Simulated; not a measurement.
# H on the O site in Ga₂O₃: how the atoms around it move

H on the O site in Ga₂O₃, a crystal with space group R3̄c: charge state +1, in a supercell of 80 atoms. The atoms were relaxed with PBEsol.

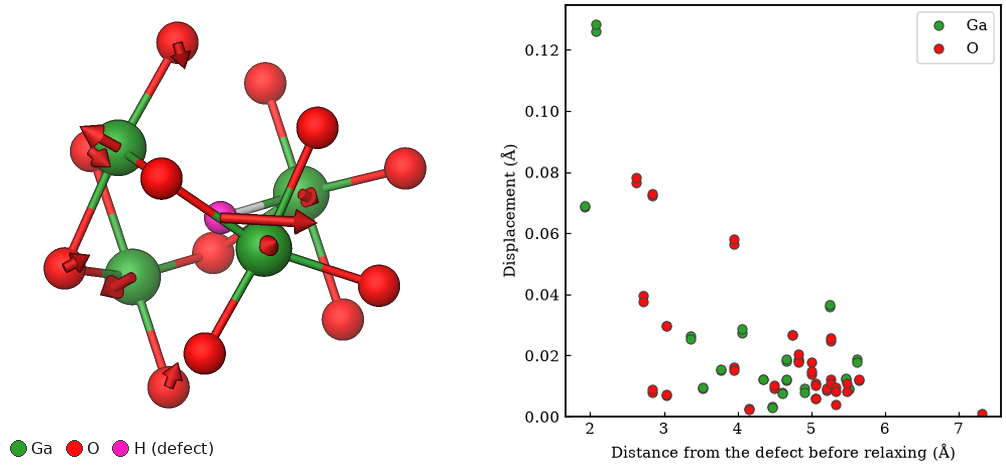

Left: the surroundings of the defect before relaxing, with arrows 6 times as long as the displacements. Right: how far each other atom moves.

The nearest neighbours of the H atom are four Ga. Some of them move toward it and others away: Ga from 1.93–2.08 Å to 1.87–2.40 Å. H itself leaves the site's centre by 0.26 Å. The largest displacement of another atom is 0.13 Å; beyond 5.0 Å, half the shortest distance between a defect and its periodic image, no atom moves by more than 0.04 Å.

Measured cost: 1.9 min on 4 threads of Arm Neoverse V1, shared host (relaxation of atoms, PBEsol, Ga32HO47, 80 atoms, charge +1, k-mesh 1×1×1, cutoff 420 eV).
